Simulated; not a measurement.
**Run report: CH4NSi (charge +1), single-point calculation**

System: CH4NSi, charge +1.
Method: RHF-CCSD(T), frozen core/def2-TZVPP.

The geometry comes from this level: PBE0-D4/def2-TZVP.

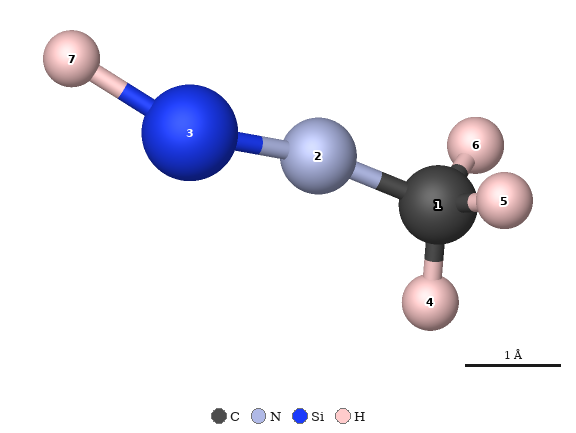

*The structure (ball-and-stick view, seen at a tilt; atoms are numbered from 1 in the order of the input).*

Bond lengths as drawn: C–H 1.09 to 1.10 Å, C–N 1.41 Å, H–Si 1.47 Å and N–Si 1.52 Å.

Input file:
```yaml
crystal:
  periodic: [false, false, false]
  atoms:
    - {symbol: C, position_ang: [-0.790788, 0.678742, -0.245348]}
    - {symbol: N, position_ang: [0.230355, -0.211736, 0.146098]}
    - {symbol: Si, position_ang: [1.418991, -1.165916, 0.167037]}
    - {symbol: H, position_ang: [-1.476725, 0.202332, -0.948977]}
    - {symbol: H, position_ang: [-0.371273, 1.586738, -0.683641]}
    - {symbol: H, position_ang: [-1.351750, 0.953667, 0.656469]}
    - {symbol: H, position_ang: [2.341190, -2.043826, 0.908363]}
basis:
  gaussian: {orbitals: def2-TZVPP}
total_charge: 1
correlation: {method: ccsd_t}
```

Launched with:
```bash
dft run in.yaml --threads 2 --pin off --events-out ev --progress --plain --max-ram 4352MiB
```

Output:
```
Functional definition: HF
  name "HF"
  cite "Fock, Z. Phys. 61, 126 (1930) doi:10.1007/BF01340294"
  parent pbe
  exchange = exact_x
  correlation = 0
937 factors; integrals over basis functions are off by at most 8.6e-4 eV
mean field evaluation 1: about -10416.8017 eV, gradient 7.1e1 eV
mean field evaluation 2: about -10416.8065 eV, gradient 7.1e1 eV
mean field evaluation 4: about -10428.8193 eV, gradient 9.4e0 eV
mean field evaluation 8: about -10429.0988 eV, gradient 7.1e-1 eV
mean field evaluation 16: about -10429.1034 eV, gradient 2.5e-6 eV
mean field evaluation 32: about -10427.8019 eV, gradient 1.8e1 eV
mean field evaluation 64: about -10406.7414 eV, gradient 1.2e1 eV
mean field -10429.10340496 eV, -383.2624810323 hartree, gradient 2.5e-6 eV, S^2 0.000000; 2 other end points of the search recorded, 0 dependent functions left out; unrestricted orbitals would lower it
7 core orbitals not correlated: weight in the atoms' cores, before any rotation towards them, 1.000 or more for the frozen orbitals, at most 0.000 for the correlated occupied ones
reference -10429.10340496 eV, -383.2624810323 hartree; 8, 8 occupied and 145, 145 virtual orbitals, 937 factors
second order -13.26285926 eV of doubles, -0.00000000 eV of singles
cycle   1  -13.11811544 eV  change    1.4e-1 eV  update   1.3e-1
cycle   2  -13.57984226 eV  change   -4.6e-1 eV  update   5.4e-2
cycle   3  -13.76568705 eV  change   -1.9e-1 eV  update   2.9e-2
cycle   4  -13.75530455 eV  change    1.0e-2 eV  update   9.1e-3
cycle   5  -13.75642726 eV  change   -1.1e-3 eV  update   4.3e-3
cycle   6  -13.75705427 eV  change   -6.3e-4 eV  update   1.3e-3
cycle   7  -13.75668433 eV  change    3.7e-4 eV  update   6.8e-4
cycle   8  -13.75676387 eV  change   -8.0e-5 eV  update   2.9e-4
cycle   9  -13.75683080 eV  change   -6.7e-5 eV  update   1.3e-4
cycle  10  -13.75676622 eV  change    6.5e-5 eV  update   5.9e-5
cycle  11  -13.75675206 eV  change    1.4e-5 eV  update   2.6e-5
cycle  12  -13.75677449 eV  change   -2.2e-5 eV  update   1.4e-5
cycle  13  -13.75678369 eV  change   -9.2e-6 eV  update   5.0e-6
```

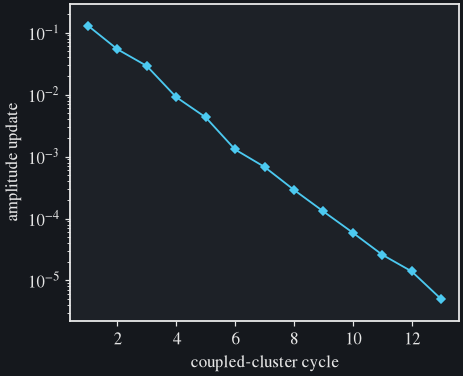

*Convergence of the coupled-cluster equations: amplitude update against the coupled-cluster cycle.*

The residual falls at every step.

```
perturbative correction -0.71474657 eV, -0.0262664521 hartree
Total energy: -10443.57493522 eV, -383.7942999602 hartree
```

Summary:

- outcome: converged
- total energy: −10443.5749 eV
- mean-field energy: −10429.1034 eV
- CCSD correlation: −13.7568 eV
- (T) correction: −0.7147 eV
- T1 diagnostic: 0.023
- SCF solution under orbital rotations: stable within restricted orbitals
- hardware: 2 threads of Intel Xeon @ 2.50GHz, 11 GiB of memory available, shared host
- wall time: 21 s (CPU time 39 s)
- peak memory: 1.1 GiB
